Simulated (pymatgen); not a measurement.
# MoH₂O₄ in two crystal structures

MoH₂O₄ is shown here in two structures: triclinic P1 with a = 3.773 Å, b = 6.749 Å, c = 7.645 Å, α = 64.4°, β = 77.9° and γ = 75.7°, and triclinic P1̄ with a = 3.691 Å, b = 6.462 Å, c = 7.434 Å, α = 64.6°, β = 80.2° and γ = 76.5°; both cells were computed by DFT. Both X-ray powder patterns were calculated from the crystal structure from 1° to 30° for Co Kα₁ radiation (1.7890 Å) (kinematic theory, neutral, spherical atoms, B factors of 0.7 to 1.6 Å²). Lines under 1 % of the strongest are left out.

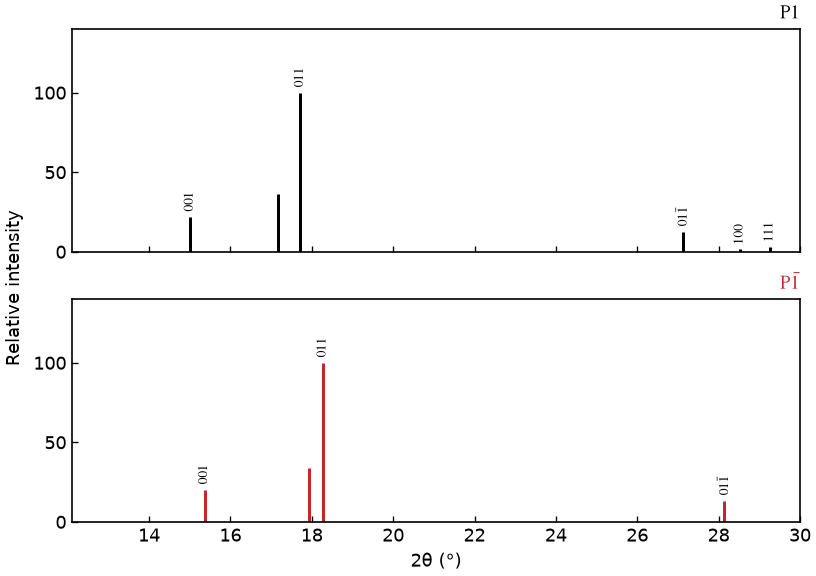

A line at 17.17° (36 %) points to P1: P1̄ has none within 0.6° of it. The P1 form takes 12.1 Å³ an atom, the P1̄ form 11.1 Å³. The simulation doesn't tell which of the two is stable.

Wall times of the underlying runs (pymatgen, X-ray powder pattern, MoH2O4): 2 runs, 1.5 to 1.6 s each, on 1 thread of Arm Neoverse V1, shared host.
